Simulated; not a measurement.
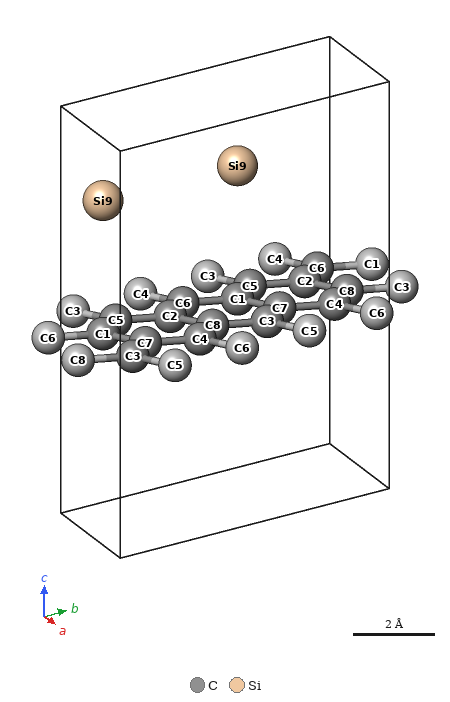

The structure (ball-and-stick view of the 1 × 2 repeat of the cell, with the vacuum cut short, seen slightly off an axis; neighbours outside the cell are drawn fainter; atoms are numbered from 1 in the order of the input).

**SiC8: a changed input and its effect**

System: SiC8 (slab, 9 atoms in the cell).
Method of run 1: DFT PBE+D3(BJ), scalar-relativistic, plane waves, PAW, PAW set soft_1, spin-polarised.

The structure derives from an entry of the Crystallography Open Database. Text and figures count atoms from 1; the logs count them from 0 in places.

### The input, run 1
```yaml
crystal:
  lattice:
    - [4.9313048819, 0.0, 0.0]
    - [-2.4656524409, 4.2706353015, 0.0]
    - [0.0, 0.0, 17.4000331942]
  atoms:
    - { symbol: C, position: [0.3333333333, 0.1666666667, 0.2298865266] }
    - { symbol: C, position: [0.3333333333, 0.6666666667, 0.2298865266] }
    - { symbol: C, position: [0.8333333333, 0.1666666667, 0.2298865266] }
    - { symbol: C, position: [0.8333333333, 0.6666666667, 0.2298865266] }
    - { symbol: C, position: [0.1666666667, 0.3333333333, 0.2298846189] }
    - { symbol: C, position: [0.1666666667, 0.8333333333, 0.2298846189] }
    - { symbol: C, position: [0.6666666667, 0.3333333333, 0.2298846189] }
    - { symbol: C, position: [0.6666666667, 0.8333333333, 0.2298846189] }
    - { symbol: Si, position: [0.3333333333, 0.1666666667, 0.4252884527], spin: 2.0 }
basis:
  ecutwfc: 420
kpoints:
  mp_grid: { grid: [6, 6, 1] }
hamiltonian:
  xc: pbe
  pseudopotentials: { kind: paw, paw: { folder: soft_1 } }
  dispersion: d3bj
scf:
  occupations: { method: gaussian, width: 0.1 }
output:
  forces: true
  eigenvalues: true
  populations: true
magnetization:
  spin_polarized: true
efield:
  axis: 3
  dipole_correction: true
  ramp_width: 0.04
```

Command:
```bash
dft run input.yaml --threads 1 --pin off --max-ram 3072MiB --backend cpu --events-out ev --progress --plain --runs-dir out
```

Hardware: 1 thread of Arm Neoverse V1, 24 GiB of memory available, shared host.

### Output, shortened to warnings, some set-up lines, iterations and results (run 1)
```
Basis set: ecut = 420 eV, 7217 PW (Γ), exchange–correlation on 72×72×240 points (8 copies of the dense FFT grid, shifted against one another)
Symmetry: 6 space group operations
k-points: 7 of 36 (time reversal used)
[...]
SCF iter   1: F=—  HF=-2647.867692 eV  |F-HF|=—  |Δ(HF+E_count)|=         —  Δρ=3.71e-2 (↑3.71e-2 ↓3.14e-2)  dr2=5.51e1  dr2_m=3.92e-1  M=0.011 μB ∫|m|=0.046 μB  β_m=0.30  …
SCF iter   2: F=—  HF=-2659.423576 eV  |F-HF|=—  |Δ(HF+E_count)|=    1.16e1  Δρ=4.08e-2 (↑3.27e-2 ↓4.08e-2)  dr2=2.12e2  dr2_m=1.44e-1  M=0.263 μB ∫|m|=0.406 μB  β_m=0.30  …
SCF iter   3: F=—  HF=-2641.623746 eV  |F-HF|=—  |Δ(HF+E_count)|=    1.78e1  Δρ=1.92e-2 (↑1.91e-2 ↓1.92e-2)  dr2=4.68e0  dr2_m=6.92e-3  M=1.206 μB ∫|m|=1.206 μB  β_m=1.00  …
SCF iter   4: F=—  HF=-2639.845091 eV  |F-HF|=—  |Δ(HF+E_count)|=    1.78e0  Δρ=7.69e-3 (↑7.69e-3 ↓7.21e-3)  dr2=5.00e-1  dr2_m=2.65e-2  M=1.784 μB ∫|m|=1.799 μB  β_m=1.00  …
SCF iter   5: F=—  HF=-2639.860577 eV  |F-HF|=—  |Δ(HF+E_count)|=   1.55e-2  Δρ=5.09e-3 (↑5.09e-3 ↓3.93e-3)  dr2=2.56e-1  dr2_m=1.16e-2  M=2.110 μB ∫|m|=2.111 μB  β_m=1.00  …
[... 10 lines ...]
SCF iter  16: F=—  HF=-2639.994412 eV  |F-HF|=—  |Δ(HF+E_count)|=   2.95e-7  Δρ=4.08e-6 (↑3.94e-6 ↓4.08e-6)  dr2=4.27e-7  dr2_m=1.26e-8  M=1.970 μB ∫|m|=1.981 μB  β_m=0.94  …
SCF iter  17: F=—  HF=-2639.994412 eV  |F-HF|=—  |Δ(HF+E_count)|=   2.80e-8  Δρ=1.93e-6 (↑1.93e-6 ↓1.11e-6)  dr2=4.72e-8  dr2_m=2.56e-9  M=1.970 μB ∫|m|=1.981 μB  β_m=0.91  …
SCF iter  18: F=—  HF=-2639.994412 eV  |F-HF|=—  |Δ(HF+E_count)|=   2.08e-8  Δρ=6.42e-7 (↑4.48e-7 ↓6.42e-7)  dr2=2.31e-9  dr2_m=7.63e-10  M=1.970 μB ∫|m|=1.981 μB  β_m=0.96  …
SCF iter  19: F=-2639.994412 eV  HF=-2639.994412 eV  |F-HF|=1.63e-9  |Δ(HF+E_count)|=   1.06e-8  Δρ=3.80e-7 (↑3.80e-7 ↓2.70e-7)  dr2=4.63e-10  dr2_m=2.97e-10  M=1.970 μB …
SCF 1 converged in 19 iterations: F = -2639.994412 eV  dr2 = 4.63e-10
SCF converged after 19 iterations
Magnetization: 1.9698 μB (18.9849 up, 17.0151 down)
Absolute magnetization: 1.9810 μB (∫|ρ↑−ρ↓|, with the PAW one-centre terms)
Spin contamination: 0.0316 ħ² per cell (⟨S²⟩ above its minimum at these occupations)
Per-site moments (μB) at R_I (Å): [(-0.0013504597802977702, 0.5872123541180643), (0.000532253406851424, 0.5872123541180643), (0.0005322534068514242, 0.587212354118064), (0.0005322534068514374, 0.5872123541180639), (0.0017980673220148, 0.587212354118064), (0.0017980673220147683, 0.5872123541180639), …
Free energy (F): -2639.994412 eV
Harris-Foulkes:  -2639.994412 eV  (|F-HF|=1.63e-9)
Internal energy: -2639.964998 eV  (E = F + TS)
E sigma→0 (E₀):  -2639.979705 eV
Entropy (-TS):   -0.029414 eV (-3.268 meV/atom)
Fermi energy:    -1.564351 eV
Dipole field:    D = -0.019872 V/Å  (p = -0.040243 e·Å, saw-weighted, corrected)
Work function:   Φ+ = 4.6101 eV   Φ− = 4.2643 eV
Levels:          The Fermi level and band energies are counted from a zero that moves with the ramp; work functions are not
--- Per-component energies (eV) ---
  E_band       = -362.491295
  E_kinetic    = 742.099632
  E_local      = -11597.058864  (includes V_loc(G=0)·N_el)
  E_nonlocal   = 210.440753
  E_hartree    = 5425.296145
  E_xc         = -428.022012
  E_vxc        = -504.558847  (∫ρ·V_xc dr)
  E_paw        = -1311.041052  (= ΣΔE_a)
  E_vpaw       = -63.060195  (= ΣTr[D̂ρ^β])
  E_aug_tail   = 0.000179  (compensation charges beyond the density's cutoff)
  E_efield     = 0.000400  (sawtooth field / dipole correction)
  E_vefield    = -0.945113  (∫n·V_field dr)
  E_ewald      = 4319.280008
  E_disp       = -0.960187  (pairwise vdW)
  E_smearing   = -0.029414  (= −TS)
  E_closure    = -0.000000  (closes the sum)
  Σ components = -2639.994412   (vs F -2639.994412, Δ=0.00e0)
--- Forces (eV/Å), atoms counted from 1 ---
  atom   1  C     -0.00000000    -0.00000000     0.06962845
  atom   2  C     -0.00415029    -0.00239617    -0.00642777
  atom   3  C      0.00000000     0.00479234    -0.00642777
  atom   4  C      0.00415029    -0.00239617    -0.00642777
  atom   5  C     -0.06008339     0.03468916    -0.01524893
  atom   6  C     -0.00000000    -0.06937833    -0.01524893
  atom   7  C      0.06008339     0.03468916    -0.01524893
  atom   8  C     -0.00000000     0.00000000     0.03348975
  atom   9  Si     0.00000000     0.00000000    -0.03806889
  max |Σ_I F_I| component: 1.92e-5 eV/Å
--- Löwdin populations: 9 sites ---
  site symbol       q [e]    m [muB]
     0      C      3.9608    -0.0059
     1      C      3.9587    -0.0010
     2      C      3.9587    -0.0010
[...]
```

The input of run 2 differs as follows (lines with − go, lines with + come):
```diff
-    - { symbol: Si, position: [0.3333333333, 0.1666666667, 0.4252884527], spin: 2.0 }
-basis:
-  ecutwfc: 420
+    - { symbol: Si, position: [0.5, 0.25, 0.4252884527], spin: 2.0 }
+  algorithm: direct_min
-  populations: true
```

Predict how the results change.

With the same functional and potentials, run 2 lies 0.15 meV per atom lower (other lines of the input change too). The irreducible k-points go from 7 to 13. On the same kind of shared host run 2 took about 5.1 times as long.

### Output, shortened to warnings, some set-up lines, iterations and results (run 2)
```
Warning: the atoms were moved onto the symmetric positions of the space group found under crystal.symmetry.tolerance 1.0e-5 (fractional; no operation is sought that the atoms, as they stand in a round, miss by more than twice it, and no atom is moved by as much as it), and the run uses the moved positions. Before a round's move an operation carried an atom to 3.32e-5 Å from where it should land, …
Basis set: ecut = 420 eV, 7217 PW (Γ), exchange–correlation on 72×72×240 points (8 copies of the dense FFT grid, shifted against one another)
Symmetry: 4 space group operations
k-points: 13 of 36
[...]
SCF iter   1: F=—  HF=-2647.827614 eV  |F-HF|=—  |Δ(HF+E_count)|=         —  Δρ=3.70e-2 (↑3.70e-2 ↓3.12e-2)  dr2=5.51e1  dr2_m=3.94e-1  M=0.011 μB ∫|m|=0.042 μB  β_m=0.30  …
SCF iter   2: F=—  HF=-2659.683600 eV  |F-HF|=—  |Δ(HF+E_count)|=    1.19e1  Δρ=4.08e-2 (↑3.28e-2 ↓4.08e-2)  dr2=2.12e2  dr2_m=1.43e-1  M=0.282 μB ∫|m|=0.420 μB  β_m=0.30  …
SCF iter   3: F=—  HF=-2641.599160 eV  |F-HF|=—  |Δ(HF+E_count)|=    1.81e1  Δρ=1.91e-2 (↑1.91e-2 ↓1.91e-2)  dr2=4.66e0  dr2_m=6.91e-3  M=1.205 μB ∫|m|=1.206 μB  β_m=1.00  …
SCF iter   4: F=—  HF=-2639.850227 eV  |F-HF|=—  |Δ(HF+E_count)|=    1.75e0  Δρ=8.07e-3 (↑8.07e-3 ↓7.68e-3)  dr2=5.63e-1  dr2_m=2.60e-2  M=1.782 μB ∫|m|=1.787 μB  β_m=1.00  …
SCF iter   5: F=—  HF=-2639.866456 eV  |F-HF|=—  |Δ(HF+E_count)|=   1.62e-2  Δρ=5.24e-3 (↑5.24e-3 ↓4.11e-3)  dr2=2.67e-1  dr2_m=1.17e-2  M=2.109 μB ∫|m|=2.110 μB  β_m=1.00  …
[... 10 lines ...]
SCF iter  16: F=-2639.995729 eV  HF=-2639.995729 eV  |F-HF|=5.05e-11  |Δ(HF+E_count)|=   5.47e-8  Δρ=2.28e-7 (↑2.28e-7 ↓2.02e-7)  dr2=2.58e-10  dr2_m=8.40e-11  M=1.969 μB …
SCF iter  17: F=-2639.995729 eV  HF=-2639.995729 eV  |F-HF|=8.37e-11  |Δ(HF+E_count)|=  6.18e-11  Δρ=2.31e-7 (↑2.31e-7 ↓2.06e-7)  dr2=2.46e-10  dr2_m=8.91e-11  M=1.969 μB …
SCF iter  18: F=-2639.995729 eV  HF=-2639.995729 eV  |F-HF|=2.27e-12  |Δ(HF+E_count)|=  1.98e-10  Δρ=5.20e-8 (↑5.20e-8 ↓3.92e-8)  dr2=2.46e-11  dr2_m=4.35e-12  M=1.969 μB …
SCF iter  19: F=-2639.995729 eV  HF=-2639.995729 eV  |F-HF|=1.18e-11  |Δ(HF+E_count)|=  1.96e-11  Δρ=5.61e-9 (↑5.61e-9 ↓5.29e-9)  dr2=3.05e-13  dr2_m=3.31e-14  M=1.969 μB …
SCF 1 converged in 19 iterations: F = -2639.995729 eV  dr2 = 3.05e-13
  Residual-converged pass: ⟨swp⟩=1.3  Hψ=736  notcnv=0  max |occ|·‖R‖ = 6.5e-6 eV (tolerance 6.7e-6 eV)  dr2=3.23e-13  dr2_m=3.67e-14  dr2_onsite=1.33e-14  max |Δocc| = 1.1e-13
the search or the solves at the SCF's close seem to have found levels that the self-consistency loop had missed (the run counts 1). By its estimate they hold under 1e-12 electrons; where the run keeps them, the occupations were computed again with them
SCF converged after 19 iterations
Magnetization: 1.9695 μB (18.9847 up, 17.0153 down)
Absolute magnetization: 1.9797 μB (∫|ρ↑−ρ↓|, with the PAW one-centre terms)
Spin contamination: 0.0324 ħ² per cell (⟨S²⟩ above its minimum at these occupations)
Per-site moments (μB) at R_I (Å): [(-0.00020916641128985964, 0.5872123538976707), (0.0005903143194616618, 0.5872123538976707), (0.0014183321455511727, 0.5872123538976708), (0.0014183321455511586, 0.5872123538976708), (0.0014183321455511892, 0.5872123538976707), (0.0014183321455511798, …
Free energy (F): -2639.995729 eV
Harris-Foulkes:  -2639.995729 eV  (|F-HF|=1.18e-11)
Internal energy: -2639.966399 eV  (E = F + TS)
E sigma→0 (E₀):  -2639.981064 eV
Entropy (-TS):   -0.029330 eV (-3.259 meV/atom)
Fermi energy:    -1.565787 eV
Dipole field:    D = -0.020231 V/Å  (p = -0.040969 e·Å, saw-weighted, corrected)
Work function:   Φ+ = 4.6159 eV   Φ− = 4.2639 eV
Levels:          The Fermi level and band energies are counted from a zero that moves with the ramp; work functions are not
--- Per-component energies (eV) ---
  E_band       = -362.548323
  E_kinetic    = 742.092135
  E_local      = -11597.004309  (includes V_loc(G=0)·N_el)
  E_nonlocal   = 210.440065
  E_hartree    = 5425.252129
  E_xc         = -428.021794
  E_vxc        = -504.558652  (∫ρ·V_xc dr)
  E_paw        = -1311.040773  (= ΣΔE_a)
  E_vpaw       = -63.059867  (= ΣTr[D̂ρ^β])
  E_aug_tail   = 0.000180  (compensation charges beyond the density's cutoff)
  E_efield     = 0.000414  (sawtooth field / dipole correction)
  E_vefield    = -0.962167  (∫n·V_field dr)
  E_ewald      = 4319.275757
  E_disp       = -0.960204  (pairwise vdW)
  E_smearing   = -0.029330  (= −TS)
  E_closure    = -0.000000  (closes the sum)
  Σ components = -2639.995729   (vs F -2639.995729, Δ=0.00e0)
--- Forces (eV/Å), atoms counted from 1 ---
  atom   1  C     -0.04311799    -0.02489419     0.03635507
  atom   2  C      0.01150100     0.00664011     0.02192344
  atom   3  C      0.04869727     0.00051024    -0.01915954
  atom   4  C      0.02479052     0.04191795    -0.01915954
  atom   5  C     -0.04869727    -0.00051024    -0.01915954
[...]
```

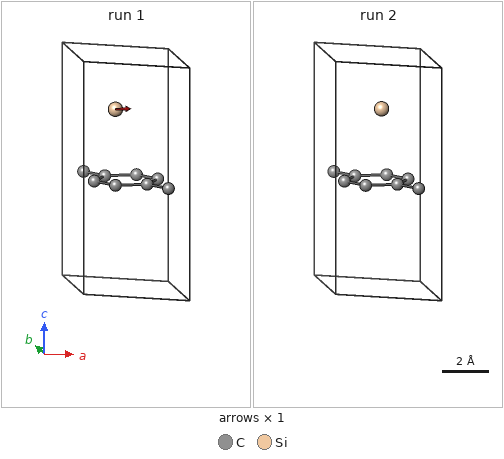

The two input geometries at one scale (ball-and-stick view of the cell of the calculation, with the vacuum cut short, seen slightly off an axis). The red arrows on the first give the shifts of the atoms relative to the cell, at true length. The largest move is that of the Si atom, 0.71 Å. C stays in place. The cell stays as it was.

### The two runs side by side

```tsv
quantity	run 1	run 2
outcome	converged	converged
free energy per atom (eV)	−293.3327	−293.3329
energy per atom, smearing taken to zero (eV)	−293.3311	−293.3312
gap on the mesh (eV)	0.00	0.00
net moment of the cell (μB)	1.97	1.97
absolute moment of the cell (μB)	1.98	1.98
work function (eV)	4.61	–
largest force (eV/Å)	0.071	0.062
SCF iterations	19	–
irreducible k-points	7	13
plane waves at Γ	7217	7217
wall time (shared host)	27 s	2.3 min
```

For run 2: Warnings: the structure was made exactly symmetric.
